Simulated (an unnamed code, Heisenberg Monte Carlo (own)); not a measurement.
# CaMn2Bi2: the spin model worked by hand

The couplings of CaMn2Bi2 come from one DFT run. What ordering temperature do they give in mean field, and can the program's values be reproduced by hand?

Calculated with the unnamed code; PBEsol; plane-wave spin-polarised DFT, collinear, default PAW files, exchange couplings from one run's states.

Experimental background.

For CaMn2Bi2, trigonal La2O3-type (flux-grown crystal), “Pressure-Induced Large Volume Collapse, Plane-to-Chain, Insulator to Metal Transition in CaMn2Bi2” (2019, arxiv:1907.07203) gives, by resistivity kink: ordering temperature (Neel temperature, low-pressure phase) about 150 K [from resistivity kink in the low-pressure phase; TN rises with pressure].

In doubt: warnings of the run leave room for a lower electronic state (unnamed code), so energies may not be the lowest and differences between runs may mislead; couplings from runs with rigid moments are approximate, which bears on exchange couplings and what follows from them.

## Step 1: The structure

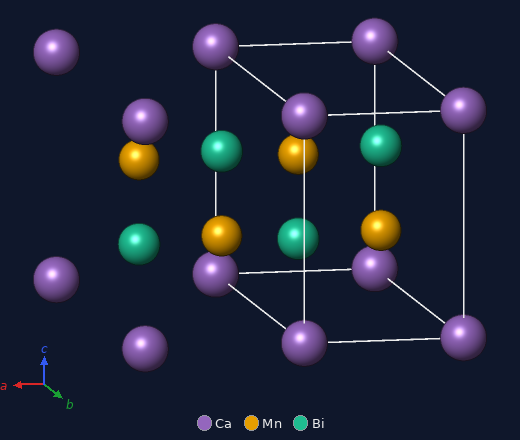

Start, viewed from a free direction; calcium purple, manganese orange, bismuth teal. 2×1×1 cells are drawn. Some periodic images of atoms are drawn too.

## Step 2: Given

input.yaml reads:

```yaml
crystal:
  lattice:
    - [4.6263818529, 0.0, 0.0]
    - [-2.3131909265, 4.0065642123, 0.0]
    - [0.0, 0.0, 7.728792]
  atoms:
    - { symbol: Ca, position: [0.0, 0.0, 0.0] }
    - { symbol: Mn, position: [0.66666667, 0.33333333, 0.620735], spin: 4.1 }
    - { symbol: Mn, position: [0.33333333, 0.66666667, 0.379265], spin: -4.1 }
    - { symbol: Bi, position: [0.66666667, 0.33333333, 0.248809] }
    - { symbol: Bi, position: [0.33333333, 0.66666667, 0.751191] }
magnetization:
  spin_polarized: true
kpoints:
  mp_grid: { grid: [12, 12, 6] }
  band_path:
    path:
      - [0.0, 0.0, 0.0]
      - [0.5, 0.0, 0.0]
      - [0.3333333333, 0.3333333333, 0.0]
      - [0.0, 0.0, 0.0]
      - [0.0, 0.0, 0.5]
      - [0.5, 0.0, 0.5]
      - [0.3333333333, 0.3333333333, 0.5]
    npoints: 11
hamiltonian:
  xc: pbesol
scf:
  occupations: { method: fermi_dirac, width: 0.15 }
  lower_state_search: "off"
output:
  write_bands: true
  eigenstates:
    nscf_kmesh: { grid: [12, 12, 6] }
    top_band: c52
    exchange_couplings: { magnetic: [{ species: Mn }] }
checkpoint:
  read: ground.run
```

Started as:

```console
$ dft run input.yaml --threads 4 --pin off --max-ram 15360MiB --backend cpu --events-out ev --progress --plain --runs-dir out
```

Numbers of over 12 decimals in the logs are rounded to 6 here.

The log of the run:

```text
[...]
k-point 0 ↑: bands = [... 31 lower, 7.6683, 8.6568, 9.2470, 9.2470, 9.7657, 9.8604, 9.8604, 10.4352, ... 9 higher]
  k-point 1 ↑: bands = [... 31 lower, 7.6976, 8.2555, 9.1924, 9.1924, 9.8938, 9.8938, 9.8985, 10.6041, ... 9 higher]
  k-point 2 ↑: bands = [... 31 lower, 7.7604, 7.7604, 9.0858, 9.0858, 9.9624, 9.9624, 10.0700, 10.7193, ... 9 higher]
  k-point 99 ↓: bands = [... 31 lower, 6.5241, 6.8535, 7.8069, 7.8436, 9.6201, 9.6421, 9.9570, 10.1345, ... 9 higher]
[key lines of the parts left out:]
SCF converged after 3 iterations
Magnetization: -0.0000 μB (35.0000 up, 35.0000 down)
Free energy (F): -34015.037755 eV
Fermi energy:    9.071815 eV
```

It took 25 min on 4 threads of Arm Neoverse V2, shared host; peak memory 4.7 GiB.

This run about the antiferromagnetic state, at constrained moments, gave the couplings below. The convention is E = −Σ J_ij e_i·e_j over ordered pairs of unit vectors, so every pair counts twice and J > 0 favours parallel moments. The Mn atoms that carry the moments see the same couplings, so one of them stands for all; s is +1 for neighbours whose moment is parallel in this state and −1 for opposed ones.

| distance (Å) | neighbours z | s | J (meV) |
| --- | --- | --- | --- |
| 3.26 | 3 | -1 | -27.7 |
| 4.63 | 6 | +1 | -4.8 |
| 5.66 | 3 | -1 | -0.709 |
| 6.44 | 3 | -1 | -0.29 |
| 7.31 | 6 | -1 | 0.708 |
| 7.73 | 2 | +1 | -0.428 |
| 7.93 | 3 | -1 | -1.28 |
| 8.01 | 6 | +1 | 0.37 |
| 9.01 | 12 | +1 | -0.145 |
| 9.18 | 6 | -1 | -0.135 |
| 9.25 | 6 | +1 | 0.261 |

Shells beyond 9.25 Å are left out: from this cut on the running sum stays, over the next shells, within 2.5 % of the sum out to 11.8 Å, so closeness to the program's value is partly built in; the exercise shows the formula.

## Step 3: Mean-field temperature

Replace the neighbours of one spin by their thermal mean, ⟨e_j⟩ = s_j m ẑ. Since each pair enters the energy twice, the spin feels E = −h e_z with h = 2 J₀ m and J₀ = Σ z s J. A classical unit vector in this field has m = L(h/k_BT), and the Langevin function starts as L(x) ≈ x/3. A solution with m ≠ 0 first appears where 2 J₀/(3 k_BT) = 1.

| distance (Å) | z × s × J | term (meV) | running J₀ (meV) | 2 J₀/3k_B (K) |
| --- | --- | --- | --- | --- |
| 3.26 | 3 × (-1) × (-27.7) | 83.1 | 83.1 | 643 |
| 4.63 | 6 × (+1) × (-4.8) | -28.8 | 54.3 | 420 |
| 5.66 | 3 × (-1) × (-0.709) | 2.13 | 56.4 | 437 |
| 6.44 | 3 × (-1) × (-0.29) | 0.870 | 57.3 | 443 |
| 7.31 | 6 × (-1) × (0.708) | -4.25 | 53.0 | 410 |
| 7.73 | 2 × (+1) × (-0.428) | -0.856 | 52.2 | 404 |
| 7.93 | 3 × (-1) × (-1.28) | 3.84 | 56.0 | 434 |
| 8.01 | 6 × (+1) × (0.37) | 2.22 | 58.3 | 451 |
| 9.01 | 12 × (+1) × (-0.145) | -1.74 | 56.5 | 437 |
| 9.18 | 6 × (-1) × (-0.135) | 0.81 | 57.3 | 443 |
| 9.25 | 6 × (+1) × (0.261) | 1.57 | 58.9 | 456 |

With k_B = 0.08617 meV/K: T = 2 × 58.89 / (3 × 0.08617) = 456 K. The program, summing all shells, gives 459 K.

## Step 4: Energies of other orders

The energy of a collinear order is −Σ z s J a spin, with the signs s of that order. Summed by program over every pair out to 11.8 Å, against the free energies of self-consistent runs at a smearing of 0.15 eV (meV a magnetic atom, above «antiferro +−»; q in fractions of the reciprocal vectors of the smallest cell):

| typed order | from the couplings | self-consistent | largest moment (μB) |
| --- | --- | --- | --- |
| antiferro q=(0,0,1/2) +−−+ | 6.50 | 6.49 | 4.08 |
| antiferro q=(0,1/2,0) +−−+ | 27.7 | 35.9 | 4.07 |
| antiferro q=(0,1/2,0) +−+− | 69.8 | 89.1 | 4.07 |
| antiferro q=(0,0,1/2) +−+− | 156 | 183 | 4.08 |
| ferro ++ | 172 | 193 | 4.09 |

## Step 5: What came out

- J₀ from the table: 58.9 meV
- mean-field temperature by hand: 456 K
- mean-field temperature of the program: 459 K

The table gives J₀ = 58.9 meV and a mean-field temperature of 456 K, 0.77 % from the program's value. Summed by distance, the neighbours at 3.26 Å support the order most, with 83.1 meV. The negative terms, 4 of 11, work against the order and lower J₀ by 35.6 meV together. The couplings miss the energies of the other orders by up to 23 %; leaving out the last 1 Å of pairs moves the sums by up to 2.18 meV. Fluctuations lower the estimate: 127 K by Tyablikov, 131 K by Monte Carlo (own code), smoothed heat-capacity peak and 148 K by its susceptibility peak, against 459 K in mean field.

What this leaves open: The temperatures are classical; quantum spins would order higher, so which level comes nearest to experiment can rest on a cancellation. On simple test lattices, Monte Carlo cells of this size put the heat-capacity peak about 5 % under the transition. In sibling runs with other settings (the functional and the kind of rotation; 1 of 3 at rigid moments) the mean-field temperature, where this order stays the lowest by its couplings, runs from 416 to 492 K. This exercise is set only for crystals whose listed pairs give the program's mean-field value within 4 %, so that agreement is no test of the method. Temperatures are for classical spins of fixed length. The cell is a computed entry of a database, at its computed volume; whether it is the phase that this substance takes at low temperature was not checked, so the results belong to this structure alone. The program's own search for lower states was off in the run that this rests on.

Computed beside measured:

| quantity | measured | mean field, by hand | Tyablikov | Monte Carlo (own code), smoothed heat-capacity peak | its susceptibility peak |
| --- | --- | --- | --- | --- | --- |
| ordering temperature (K) | 150 | 456 (+203.7 %) | 127 (-15.6 %) | 131 (-12.4 %) | 148 (-1.2 %) |

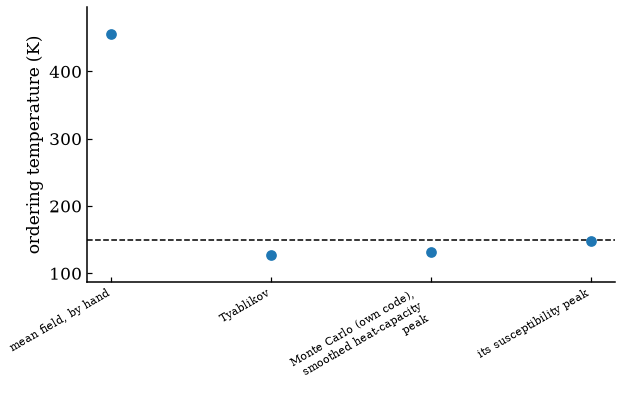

The ordering temperature by level; the dashed line is the measured value.

Measured values from arxiv:1907.07203 (2019).

Verdict: For the ordering temperature, of the levels listed nearest comes its susceptibility peak (-1.2 %) and farthest mean field, by hand (+203.7 %). No cell relaxation is part of this session.

[Logs and program files are shortened in this print: banners, set-up blocks, solver, clock and traceback lines can be left out without a mark of their own.]

[Logs are printed without paths, hosts, clocks, repeated set-up lines and the standing remarks that a program may print on its own settings, such as how far it seeks lower states.]

[Hosts, paths, dates, database ids (printed as entryN), source tags and the programs' standing remarks are cut or masked in the printed files.]

[Where a cell is said to come from a database of computed structures, the database is the Materials Project.]
